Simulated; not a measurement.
# Te2Mo: other elements on the same sites, part 3 of 4

What happens to the structure of Te2Mo under Mo → W, Te → Se? Each swap replaces an element on all its sites; cell and atoms are relaxed again.

DFT PBE+D3(BJ), scalar-relativistic, plane waves, PAW.

## (5) Relaxing cell and atoms (WSe2)

input.yaml reads:

```yaml
crystal:
  lattice:
    - [3.2779310637, 0.0, 0.0]
    - [-1.6389655318, 2.838771573, 0.0]
    - [0.0, 0.0, 12.8435635395]
  atoms:
    - { symbol: Se, position: [0.3333333333, 0.6666666667, 0.1188179704] }
    - { symbol: Se, position: [0.6666666667, 0.3333333333, 0.6187260845] }
    - { symbol: Se, position: [0.6666666667, 0.3333333333, 0.8811820296] }
    - { symbol: Se, position: [0.3333333333, 0.6666666667, 0.3812739155] }
    - { symbol: W, position: [0.3333333333, 0.6666666667, 0.7499522417] }
    - { symbol: W, position: [0.6666666667, 0.3333333333, 0.2500477583] }
basis:
  ecutwfc: 420
kpoints:
  mp_grid: { grid: [9, 9, 2] }
hamiltonian:
  xc: pbe
  dispersion: d3bj
scf:
  occupations: { method: gaussian, width: 0.02 }
output:
  forces: true
  stress: true
  eigenvalues: true
relax:
  adjacent_minimum: "off"
  f_tol: 0.01
  max_steps: 60
  cell: { stress_tol: 0.1 }
```

The run is started by

```sh
$ dft run input.yaml --threads 1 --pin off --max-ram 2560MiB --backend cpu --events-out ev --progress --plain --runs-dir out
```

The log of the run:

```text
Warning: RAYON_NUM_THREADS=1 ignored (pool sized by the plan → 1); use --threads N
Engine: dft, x86_64-unknown-linux-gnu
Pseudopotentials: kind: paw
Pseudopotential: Se, paw, valence charge 16, recommended cutoff 420 eV (normal), Se.paw
Pseudopotential: W, paw, valence charge 14, recommended cutoff 420 eV (normal), W.paw
Functional definition: PBE
  parameter kappa = 0.804
  parameter beta = 0.06672455060314922
  exchange = pbe_x(kappa = kappa, mu = beta*pi^2/3)
  correlation = pbe_c(beta = beta)
Crystal: 6 atoms, lattice volume = 119.513 Å³
Basis set: ecut = 420 eV, 2347 PW (Γ), exchange–correlation on 48×48×180 points (8 copies of the dense FFT grid, shifted against one another)
Bands: 56, of which v1, the nominal top of the filled ones, is band 46 counted from 1 (45 counted from 0)
Symmetry: 12 space group operations
Space group: P-3m1 (ITA 164), of the structure as read, at distance tolerance 4.9e-5 Å
k-points: 24 of 162
Non-local potential: Se, projectors of the file, l = 0: 2, l = 1: 2, l = 2: 3, l = 3: 1
Non-local potential: W, projectors of the file, l = 0: 3, l = 1: 2, l = 2: 2, l = 3: 1
PAW form: soft (Blöchl's): semilocal exchange-correlation on the pseudo side does not see the compensation charge
PAW one-centre angular grid: Se, 590 points (default); XC on 64 Gauss nodes
PAW one-centre angular grid: W, 590 points (default); XC on 64 Gauss nodes
Initial density: superposition of atomic densities (neutral atoms: chi_scale 0, normalization atom), corrected by the library's trained network
Initial wavefunctions: pseudopotential atomic-orbital guess
Functional: x = pbe(κ = 0.804, μ = 0.2195149727645171), c = pbe(β = 0.06672455060314922)
SCF iter   1: F=—  HF=-42651.998011 eV  |F-HF|=—  |Δ(HF+E_count)|=         —  Δρ=4.40e-3  dr2=7.16e-3  ethr=1.77e-3  ⟨swp⟩=6.4  Hψ=4811  notcnv=0  defer=2
preconditioner: auto → Resta (q_TF=auto, 2.612 Å⁻¹)  ε∞=6.1  [insulator: Δε(μ)=1.016 eV  Ē_g=9.007 eV  σ=0.020 eV  W_gap=1.00  n_scr=40 (ndim 8)  ℏωp=20.4 eV  f_vac=0.037  D(μ)=0.00/eV (n_scr^D=0)  ε∞_Penn≈6.1]
SCF iter   2: F=—  HF=-42652.006509 eV  |F-HF|=—  |Δ(HF+E_count)|=   8.50e-3  Δρ=2.55e-3  dr2=1.91e-3  ethr=7.79e-6  ⟨swp⟩=2.0  Hψ=2333  notcnv=0  defer=58
SCF iter   3: F=—  HF=-42652.010605 eV  |F-HF|=—  |Δ(HF+E_count)|=   4.10e-3  Δρ=7.37e-4  dr2=8.73e-4  ethr=2.07e-6  ⟨swp⟩=2.0  Hψ=1945  notcnv=0  defer=58
SCF iter   4: F=—  HF=-42652.010720 eV  |F-HF|=—  |Δ(HF+E_count)|=   1.15e-4  Δρ=7.76e-5  dr2=3.93e-6  ethr=9.49e-7  ⟨swp⟩=2.4  Hψ=1913  notcnv=0  defer=58
SCF iter   5: F=—  HF=-42652.010742 eV  |F-HF|=—  |Δ(HF+E_count)|=   2.20e-5  Δρ=2.76e-5  dr2=5.88e-7  ethr=4.27e-9  ⟨swp⟩=2.0  Hψ=2113  notcnv=0  defer=58
SCF iter   6: F=-42652.010743 eV  HF=-42652.010743 eV  |F-HF|=5.17e-9  |Δ(HF+E_count)|=   1.35e-6  Δρ=4.77e-6  dr2=2.82e-8  ethr=1.09e-10  ⟨swp⟩=9.6  Hψ=6000  notcnv=0
SCF 1 converged in 6 iterations: F = -42652.010743 eV  dr2 = 2.82e-8
relax step   1: F+E_penalty+E_count = -42652.01074310 eV  Δ(F+E_penalty+E_count) = +0.000e0 eV  max|allowed force component| = 1.111e-3 eV/Å  Δτ_max = 0.0000 Å  P = -0.070 GPa  Ω = 119.513 Å³  (6 SCF iters, dr2 threshold 1.00e-7 eV, accepted)
Crystal: 6 atoms, lattice volume = 118.658 Å³
Initial density: handed on by an earlier stage of this run
Initial wavefunctions: those handed on with the density
iter 1 solved again at ethr=1.21e-6 eV; its pass at ethr=3.10e-3 eV (dr2=1.11e-3 eV) is discarded
SCF iter   1: F=—  HF=-42652.011079 eV  |F-HF|=—  |Δ(HF+E_count)|=         —  Δρ=1.02e-3  dr2=1.13e-3  ethr=1.21e-6  ⟨swp⟩=3.0  Hψ=6161  notcnv=0
preconditioner: auto → Resta (q_TF=auto, 2.615 Å⁻¹)  ε∞=6.2  [insulator: Δε(μ)=0.978 eV  Ē_g=9.012 eV  σ=0.020 eV  W_gap=1.00  n_scr=40 (ndim 8)  ℏωp=20.5 eV  f_vac=0.027  D(μ)=0.00/eV (n_scr^D=0)  ε∞_Penn≈6.2]
SCF iter   2: F=—  HF=-42652.010907 eV  |F-HF|=—  |Δ(HF+E_count)|=   1.72e-4  Δρ=5.58e-4  dr2=2.68e-4  ethr=1.21e-6  ⟨swp⟩=1.7  Hψ=1402  notcnv=0
SCF iter   3: F=—  HF=-42652.010887 eV  |F-HF|=—  |Δ(HF+E_count)|=   1.96e-5  Δρ=1.69e-4  dr2=9.90e-5  ethr=2.91e-7  ⟨swp⟩=2.6  Hψ=2286  notcnv=0
SCF iter   4: F=—  HF=-42652.010907 eV  |F-HF|=—  |Δ(HF+E_count)|=   1.95e-5  Δρ=6.61e-5  dr2=6.37e-6  ethr=1.08e-7  ⟨swp⟩=2.0  Hψ=1451  notcnv=0
SCF iter   5: F=—  HF=-42652.010909 eV  |F-HF|=—  |Δ(HF+E_count)|=   2.68e-6  Δρ=1.53e-5  dr2=5.96e-7  ethr=6.92e-9  ⟨swp⟩=2.0  Hψ=2297  notcnv=0
SCF iter   6: F=-42652.010910 eV  HF=-42652.010909 eV  |F-HF|=1.28e-7  |Δ(HF+E_count)|=   1.05e-7  Δρ=9.06e-6  dr2=1.53e-7  ethr=1.91e-10  ⟨swp⟩=5.1  Hψ=5179  notcnv=0
SCF 2 converged in 6 iterations: F = -42652.010910 eV  dr2 = 1.53e-7
relax step   2: F+E_penalty+E_count = -42652.01090954 eV  Δ(F+E_penalty+E_count) = -1.664e-4 eV  max|allowed force component| = 2.437e-2 eV/Å  Δτ_max = 0.0174 Å  P = +0.007 GPa  Ω = 118.658 Å³  energy of the carried Pulay correction = +1.658e-4 eV  (6 SCF iters, dr2 threshold 1.75e-7 eV, accepted)
Crystal: 6 atoms, lattice volume = 119.122 Å³
iter 1 solved again at ethr=4.74e-6 eV; its pass at ethr=3.10e-3 eV (dr2=4.36e-3 eV) is discarded
SCF iter   1: F=—  HF=-42652.011154 eV  |F-HF|=—  |Δ(HF+E_count)|=         —  Δρ=1.76e-3  dr2=4.32e-3  ethr=4.74e-6  ⟨swp⟩=2.7  Hψ=5388  notcnv=0
preconditioner: auto → Resta (q_TF=auto, 2.613 Å⁻¹)  ε∞=6.1  [insulator: Δε(μ)=0.995 eV  Ē_g=9.010 eV  σ=0.020 eV  W_gap=1.00  n_scr=40 (ndim 8)  ℏωp=20.4 eV  f_vac=0.031  D(μ)=0.00/eV (n_scr^D=0)  ε∞_Penn≈6.1]
SCF iter   2: F=—  HF=-42652.010738 eV  |F-HF|=—  |Δ(HF+E_count)|=   4.16e-4  Δρ=8.83e-4  dr2=5.44e-4  ethr=4.69e-6  ⟨swp⟩=1.9  Hψ=1445  notcnv=0
SCF iter   3: F=—  HF=-42652.010691 eV  |F-HF|=—  |Δ(HF+E_count)|=   4.72e-5  Δρ=4.48e-4  dr2=1.51e-4  ethr=5.91e-7  ⟨swp⟩=2.3  Hψ=2034  notcnv=0
SCF iter   4: F=—  HF=-42652.010697 eV  |F-HF|=—  |Δ(HF+E_count)|=   5.87e-6  Δρ=6.67e-5  dr2=7.30e-6  ethr=1.64e-7  ⟨swp⟩=2.0  Hψ=2227  notcnv=0
SCF iter   5: F=—  HF=-42652.010710 eV  |F-HF|=—  |Δ(HF+E_count)|=   1.31e-5  Δρ=3.03e-5  dr2=1.78e-6  ethr=7.93e-9  ⟨swp⟩=2.0  Hψ=2400  notcnv=0
SCF iter   6: F=—  HF=-42652.010710 eV  |F-HF|=—  |Δ(HF+E_count)|=   2.28e-7  Δρ=1.29e-5  dr2=5.60e-7  ethr=1.94e-9  ⟨swp⟩=2.0  Hψ=2320  notcnv=0
SCF iter   7: F=—  HF=-42652.010710 eV  |F-HF|=—  |Δ(HF+E_count)|=   1.31e-7  Δρ=6.86e-6  dr2=1.04e-7  ethr=6.09e-10  ⟨swp⟩=2.0  Hψ=1709  notcnv=0
SCF iter   8: F=-42652.010710 eV  HF=-42652.010710 eV  |F-HF|=6.29e-9  |Δ(HF+E_count)|=   7.99e-8  Δρ=2.11e-6  dr2=8.27e-9  ethr=4.04e-11  ⟨swp⟩=4.1  Hψ=4660  notcnv=0
SCF 3 converged in 8 iterations: F = -42652.010710 eV  dr2 = 8.27e-9
relax step   3: F+E_penalty+E_count = -42652.01071017 eV  Δ(F+E_penalty+E_count) = +1.994e-4 eV  max|allowed force component| = 3.308e-2 eV/Å  Δτ_max = 0.0243 Å  P = +0.019 GPa  Ω = 119.122 Å³  energy of the carried Pulay correction = +7.713e-5 eV  (8 SCF iters, dr2 threshold 3.71e-8 eV, rejected (line search))
Crystal: 6 atoms, lattice volume = 118.984 Å³
iter 1 solved again at ethr=3.04e-6 eV; its pass at ethr=3.10e-3 eV (dr2=2.80e-3 eV) is discarded
SCF iter   1: F=—  HF=-42652.011519 eV  |F-HF|=—  |Δ(HF+E_count)|=         —  Δρ=1.39e-3  dr2=2.73e-3  ethr=3.04e-6  ⟨swp⟩=2.1  Hψ=4859  notcnv=0
preconditioner: auto → Resta (q_TF=auto, 2.614 Å⁻¹)  ε∞=6.1  [insulator: Δε(μ)=0.994 eV  Ē_g=9.013 eV  σ=0.020 eV  W_gap=1.00  n_scr=40 (ndim 8)  ℏωp=20.4 eV  f_vac=0.028  D(μ)=0.00/eV (n_scr^D=0)  ε∞_Penn≈6.1]
SCF iter   2: F=—  HF=-42652.011271 eV  |F-HF|=—  |Δ(HF+E_count)|=   2.47e-4  Δρ=6.98e-4  dr2=3.28e-4  ethr=2.97e-6  ⟨swp⟩=1.4  Hψ=1357  notcnv=0
SCF iter   3: F=—  HF=-42652.011247 eV  |F-HF|=—  |Δ(HF+E_count)|=   2.43e-5  Δρ=3.54e-4  dr2=8.71e-5  ethr=3.56e-7  ⟨swp⟩=2.5  Hψ=2208  notcnv=0
SCF iter   4: F=—  HF=-42652.011272 eV  |F-HF|=—  |Δ(HF+E_count)|=   2.52e-5  Δρ=4.90e-5  dr2=3.13e-6  ethr=9.47e-8  ⟨swp⟩=3.0  Hψ=2436  notcnv=0
SCF iter   5: F=—  HF=-42652.011272 eV  |F-HF|=—  |Δ(HF+E_count)|=   1.03e-7  Δρ=1.70e-5  dr2=5.32e-7  ethr=3.41e-9  ⟨swp⟩=2.0  Hψ=2390  notcnv=0
SCF iter   6: F=—  HF=-42652.011272 eV  |F-HF|=—  |Δ(HF+E_count)|=   6.15e-8  Δρ=7.48e-6  dr2=1.66e-7  ethr=5.78e-10  ⟨swp⟩=2.0  Hψ=2400  notcnv=0
SCF iter   7: F=—  HF=-42652.011272 eV  |F-HF|=—  |Δ(HF+E_count)|=   1.07e-7  Δρ=5.93e-6  dr2=1.11e-7  ethr=1.81e-10  ⟨swp⟩=2.0  Hψ=1728  notcnv=0
SCF iter   8: F=—  HF=-42652.011272 eV  |F-HF|=—  |Δ(HF+E_count)|=   1.24e-9  Δρ=1.12e-6  dr2=1.47e-9  ethr=1.21e-10  ⟨swp⟩=2.0  Hψ=1679  notcnv=0
SCF iter   9: F=-42652.011272 eV  HF=-42652.011272 eV  |F-HF|=7.28e-12  |Δ(HF+E_count)|=   3.51e-9  Δρ=3.17e-7  dr2=1.80e-10  ethr=1.00e-12  ⟨swp⟩=5.0  Hψ=5170  notcnv=0
SCF 4 converged in 9 iterations: F = -42652.011272 eV  dr2 = 1.80e-10
relax step   4: F+E_penalty+E_count = -42652.01127236 eV  Δ(F+E_penalty+E_count) = -3.628e-4 eV  max|allowed force component| = 7.969e-3 eV/Å  Δτ_max = 0.0090 Å  P = +0.062 GPa  Ω = 118.984 Å³  energy of the carried Pulay correction = +1.025e-4 eV  (9 SCF iters, accepted)
Crystal: 6 atoms, lattice volume = 119.075 Å³
iter 1 solved again at ethr=2.37e-8 eV; its pass at ethr=3.10e-3 eV (dr2=2.18e-5 eV) is discarded
SCF iter   1: F=—  HF=-42652.011257 eV  |F-HF|=—  |Δ(HF+E_count)|=         —  Δρ=1.05e-4  dr2=2.14e-5  ethr=2.37e-8  ⟨swp⟩=2.6  Hψ=5469  notcnv=0
preconditioner: auto → Resta (q_TF=auto, 2.613 Å⁻¹)  ε∞=6.1  [insulator: Δε(μ)=0.997 eV  Ē_g=9.010 eV  σ=0.020 eV  W_gap=1.00  n_scr=40 (ndim 8)  ℏωp=20.4 eV  f_vac=0.029  D(μ)=0.00/eV (n_scr^D=0)  ε∞_Penn≈6.1]
SCF iter   2: F=—  HF=-42652.011276 eV  |F-HF|=—  |Δ(HF+E_count)|=   1.95e-5  Δρ=5.39e-5  dr2=2.47e-6  ethr=2.33e-8  ⟨swp⟩=2.0  Hψ=1461  notcnv=0
SCF iter   3: F=—  HF=-42652.011276 eV  |F-HF|=—  |Δ(HF+E_count)|=   2.91e-7  Δρ=2.78e-5  dr2=8.08e-7  ethr=2.69e-9  ⟨swp⟩=2.6  Hψ=2109  notcnv=0
SCF iter   4: F=—  HF=-42652.011276 eV  |F-HF|=—  |Δ(HF+E_count)|=   1.76e-8  Δρ=5.20e-6  dr2=4.55e-8  ethr=8.78e-10  ⟨swp⟩=3.0  Hψ=2439  notcnv=0
SCF iter   5: F=-42652.011276 eV  HF=-42652.011276 eV  |F-HF|=3.36e-9  |Δ(HF+E_count)|=   9.01e-9  Δρ=2.09e-6  dr2=8.12e-9  ethr=2.98e-11  ⟨swp⟩=4.0  Hψ=4703  notcnv=0
SCF 5 converged in 5 iterations: F = -42652.011276 eV  dr2 = 8.12e-9
relax step   5: F+E_penalty+E_count = -42652.01127582 eV  Δ(F+E_penalty+E_count) = -3.464e-6 eV  max|allowed force component| = 4.551e-4 eV/Å  Δτ_max = 0.0015 Å  P = -0.001 GPa  Ω = 119.075 Å³  energy of the carried Pulay correction = +8.491e-5 eV  (5 SCF iters, dr2 threshold 2.74e-8 eV, accepted)
Initial wavefunctions: pseudopotential atomic-orbital guess (no wavefunctions were taken with the density)
iter 1 solved again at ethr=4.27e-8 eV; its pass at ethr=3.10e-3 eV (dr2=3.93e-5 eV) is discarded
SCF iter   1: F=—  HF=-42652.011158 eV  |F-HF|=—  |Δ(HF+E_count)|=         —  Δρ=8.88e-6  dr2=2.21e-8  ethr=4.27e-8  ⟨swp⟩=3.8  Hψ=8427  notcnv=0
SCF iter   2: F=—  HF=-42652.011183 eV  |F-HF|=—  |Δ(HF+E_count)|=   2.52e-5  Δρ=4.69e-6  dr2=8.21e-9  ethr=2.40e-11  ⟨swp⟩=3.0  Hψ=2699  notcnv=0
SCF iter   3: F=—  HF=-42652.011183 eV  |F-HF|=—  |Δ(HF+E_count)|=   5.21e-9  Δρ=1.56e-6  dr2=2.70e-9  ethr=8.93e-12  ⟨swp⟩=2.0  Hψ=1654  notcnv=0
SCF iter   4: F=—  HF=-42652.011183 eV  |F-HF|=—  |Δ(HF+E_count)|=   1.45e-9  Δρ=5.00e-7  dr2=5.71e-10  ethr=2.93e-12  ⟨swp⟩=2.0  Hψ=1672  notcnv=0
SCF iter   5: F=-42652.011183 eV  HF=-42652.011183 eV  |F-HF|=4.37e-11  |Δ(HF+E_count)|=  4.87e-10  Δρ=2.41e-7  dr2=8.21e-11  ethr=1.00e-12  ⟨swp⟩=4.2  Hψ=4651  notcnv=0
SCF 6 converged in 5 iterations: F = -42652.011183 eV  dr2 = 8.21e-11
relax step   6: F+E_penalty+E_count = -42652.01118290 eV  Δ(F+E_penalty+E_count) = +9.292e-5 eV  max|allowed force component| = 4.649e-4 eV/Å  Δτ_max = 0.0000 Å  P = -0.001 GPa  Ω = 119.075 Å³  stress off target by 1.51e-3 GPa  SCF on the basis re-selected at this cell (its energy is not comparable with the rows above)  (5 SCF iters)
basis re-selected at this cell: Δ(F+E_penalty+E_count) = +9.292e-5 eV, ΔP = +0.000 GPa vs the last step (what re-selecting the basis moved, of the pressure what is left beyond the Pulay correction that the steps carried, after the strain that the cell walked since its last selection, with what the two solves' SCF thresholds leave and, on support functions, any second-order correction that the steps lacked; it is no measure of the basis error at this ecutwfc). This SCF's stress stands 1.51e-3 GPa from its target on what of the cell is left free (relax.cell.stress_tol is 1.00e-1 GPa) and its largest allowed force component is 4.65e-4 eV/Å (relax.f_tol is 1.00e-2 eV/Å): within both
SCF converged after 5 iterations
Free energy (F): -42652.011183 eV
Harris-Foulkes:  -42652.011183 eV  (|F-HF|=4.37e-11)
Internal energy: -42652.011183 eV  (E = F + TS)
E sigma→0 (E₀):  -42652.011183 eV
Fermi energy:    13.848104 eV
--- Per-component energies (eV) ---
  E_band       = -1648.953833
  E_kinetic    = 1379.913097
  E_local      = -11077.622533  (includes V_loc(G=0)·N_el)
  E_nonlocal   = -2379.683670
  E_hartree    = 5339.281860
  E_xc         = -953.512262
  E_vxc        = -874.209020  (∫ρ·V_xc dr)
  E_paw        = -24771.118675  (= ΣΔE_a)
  E_vpaw       = 624.086712  (= ΣTr[D̂ρ^β])
  E_aug_tail   = -0.002511  (compensation charges beyond the density's cutoff)
  E_ewald      = -10186.412726
  E_disp       = -2.853763  (pairwise vdW)
  E_smearing   = -0.000000  (= −TS)
  E_closure    = 0.000000  (closes the sum)
  Σ components = -42652.011183   (vs F -42652.011183, Δ=0.00e0)
--- Forces (eV/Å), atoms counted from 1 ---
  atom   1  Se    -0.00000000     0.00000000     0.00046488
  atom   2  Se     0.00000000    -0.00000000     0.00021948
  atom   3  Se     0.00000000    -0.00000000    -0.00046488
  atom   4  Se    -0.00000000     0.00000000    -0.00021948
  atom   5  W     -0.00000000     0.00000000    -0.00006150
  atom   6  W      0.00000000    -0.00000000     0.00006150
  max |Σ_I F_I| component: 1.16e-17 eV/Å
--- Stress (GPa, compression-positive) ---
       -0.001508      -0.000000      -0.000000
       -0.000000      -0.001508      -0.000000
       -0.000000      -0.000000      -0.000452
  P = ⅓ Tr σ = -0.0012 GPa (-0.012 kbar)
--- Band table (eV; the first three rows and the last of 24) ---
  k-point 0: bands = ["-60.9099", "-60.9099", "-34.5226", "-34.5226", "-34.5225", "-34.5225", "-34.5220", "-34.5220", "-34.5219", "-34.5219", "-34.4955", "-34.4955", "-34.4951", "-34.4951", "-34.4945", "-34.4945", "-34.4940", "-34.4940", "-34.4845", "-34.4841", "-34.4825", "-34.4821", "-25.2031", "-25.2031", "-25.0608", "-25.0608", "-25.0608", "-25.0608", "-2.0024", "-1.6843", "-0.8728", "-0.3514", "6.0845", "7.3574", "9.5561", "10.7154", "10.7154", "10.7378", "10.7378", "11.8247", "11.8247", "11.8957", "11.8957", "12.1541", "12.3899", "13.3500", "15.9825", "15.9825", "16.0305", "16.0305", "16.0476", "16.0476", "16.2908", "16.2908", "17.9140", "18.5945"]
  k-point 1: bands = ["-60.9099", "-60.9099", "-34.5225", "-34.5225", "-34.5225", "-34.5225", "-34.5220", "-34.5220", "-34.5220", "-34.5220", "-34.4954", "-34.4954", "-34.4954", "-34.4954", "-34.4942", "-34.4942", "-34.4942", "-34.4942", "-34.4843", "-34.4843", "-34.4823", "-34.4823", "-25.2032", "-25.2032", "-25.0608", "-25.0608", "-25.0608", "-25.0608", "-1.8730", "-1.8728", "-0.5864", "-0.5862", "6.6024", "6.6028", "10.6887", "10.6891", "10.7263", "10.7263", "10.7263", "10.7263", "11.8602", "11.8602", "11.8602", "11.8602", "13.1453", "13.1456", "15.9817", "15.9817", "15.9818", "15.9818", "16.1932", "16.1932", "16.1932", "16.1932", "18.2867", "18.2868"]
  k-point 2: bands = ["-60.9086", "-60.9086", "-34.5225", "-34.5224", "-34.5221", "-34.5220", "-34.5220", "-34.5219", "-34.5215", "-34.5214", "-34.4957", "-34.4956", "-34.4952", "-34.4952", "-34.4948", "-34.4945", "-34.4943", "-34.4940", "-34.4842", "-34.4839", "-34.4822", "-34.4818", "-25.1973", "-25.1973", "-25.0895", "-25.0895", "-25.0675", "-25.0674", "-1.8146", "-1.4985", "-0.7650", "-0.2662", "6.3261", "7.5952", "9.3975", "10.1566", "10.2053", "10.8870", "10.9255", "11.0950", "11.5119", "11.5965", "11.7452", "12.2004", "12.5246", "13.0221", "15.4805", "15.6820", "15.7761", "15.7959", "15.8195", "16.0869", "16.2392", "16.3960", "18.8670", "19.4365"]
  k-point 23: bands = ["-60.8977", "-60.8977", "-34.5207", "-34.5207", "-34.5195", "-34.5195", "-34.5193", "-34.5193", "-34.5192", "-34.5192", "-34.4973", "-34.4973", "-34.4964", "-34.4964", "-34.4954", "-34.4954", "-34.4953", "-34.4953", "-34.4820", "-34.4820", "-34.4797", "-34.4797", "-25.2417", "-25.2417", "-25.2151", "-25.2151", "-25.1464", "-25.1464", "0.5015", "0.5015", "0.5825", "0.5825", "7.5566", "7.5567", "7.6581", "7.6581", "8.6106", "8.6107", "8.9100", "8.9100", "9.9450", "9.9450", "10.5522", "10.5522", "12.9882", "12.9883", "14.7263", "14.7263", "15.7000", "15.7004", "16.5262", "16.5262", "17.6839", "17.6839", "19.5847", "19.5847"]
--- Relaxed structure (5 steps of the walk, 4 accepted, 1 SCFs on fresh bases) ---
  F+E_penalty+E_count = -42652.01118290 eV   max|allowed force component| = 4.649e-4 eV/Å   (the final SCF, on the basis selected at the relaxed cell)
  cell:  # Å, volume = 119.0753 Å³
    - [3.279024110351921, -2.8877278274031137e-11, -1.8323072957809404e-84]
    - [-1.6395120551509526, 2.839718179200871, -6.598552703452533e-85]
    - [-7.179331938411873e-84, -7.130397835618414e-84, 12.787974000706859]
  atoms:
    - { symbol: Se, position: [0.33333333333333326, 0.6666666666666665, 0.11827996870334775] }
    - { symbol: Se, position: [0.6666666666666665, 0.3333333333333333, 0.6182988059882318] }
    - { symbol: Se, position: [0.6666666666666665, 0.3333333333333333, 0.8817200312966522] }
    - { symbol: Se, position: [0.33333333333333326, 0.6666666666666665, 0.3817011940117681] }
    - { symbol: W, position: [0.33333333333333326, 0.6666666666666665, 0.7500094116451328] }
    - { symbol: W, position: [0.6666666666666665, 0.3333333333333333, 0.2499905883548673] }
```

Run time: 32 s. Hardware: 1 thread of Intel Xeon 6975P-C (Granite Rapids), shared host; peak memory 0.49 GiB.

The steps of the relaxation:

| step | energy from step 1 (eV/cell) | largest force component (eV/Å) | pressure (GPa) | volume (Å³) |
| --- | --- | --- | --- | --- |
| 1 | 0.0000 | 0.0011 | -0.07 | 119.51 |
| 2 | -0.0002 | 0.0244 | 0.01 | 118.66 |
| 3 | 0.0000 | 0.0331 | 0.02 | 119.12 |
| 4 | -0.0005 | 0.0080 | 0.06 | 118.98 |
| 5 | -0.0005 | 0.0005 | 0.00 | 119.08 |
| 6 | -0.0004 | 0.0005 | 0.00 | 119.08 |

Step 1 is the start. Step 6 repeats the geometry before it on a plane-wave basis chosen anew for that cell, so its energy need not be comparable with the rows above. Step 3 was tried and not accepted.

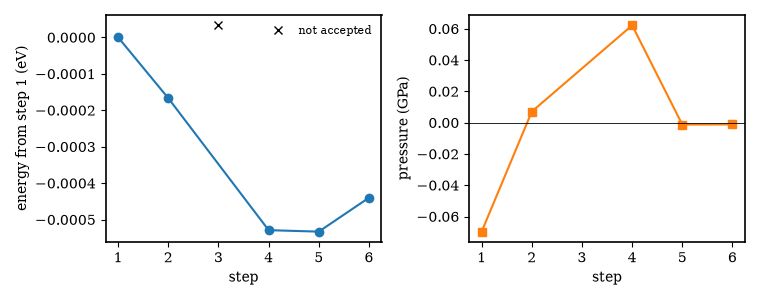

Energy and pressure along the relaxation.

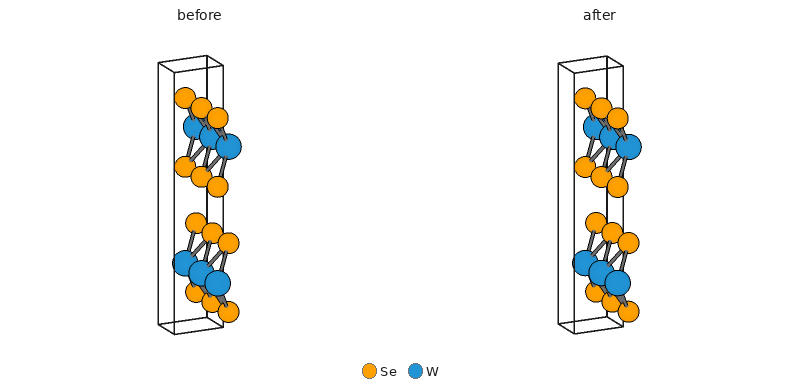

The structure before (left) and after (right) the relaxation, drawn at the same scale. The change is too small to see at this scale.

|  | before | after | change |
| --- | --- | --- | --- |
| a (Å) | 3.278 | 3.279 | 0.0 % |
| b (Å) | 3.278 | 3.279 | 0.0 % |
| c (Å) | 12.844 | 12.788 | -0.4 % |
| volume (Å³/atom) | 19.92 | 19.85 | -0.4 % |
| shortest distance (Å) | 2.534 | 2.534 | 0.0 % |
| space group (0.01 Å) | P6_3/mmc | P6_3/mmc | same |

[end of part 3 of 4]
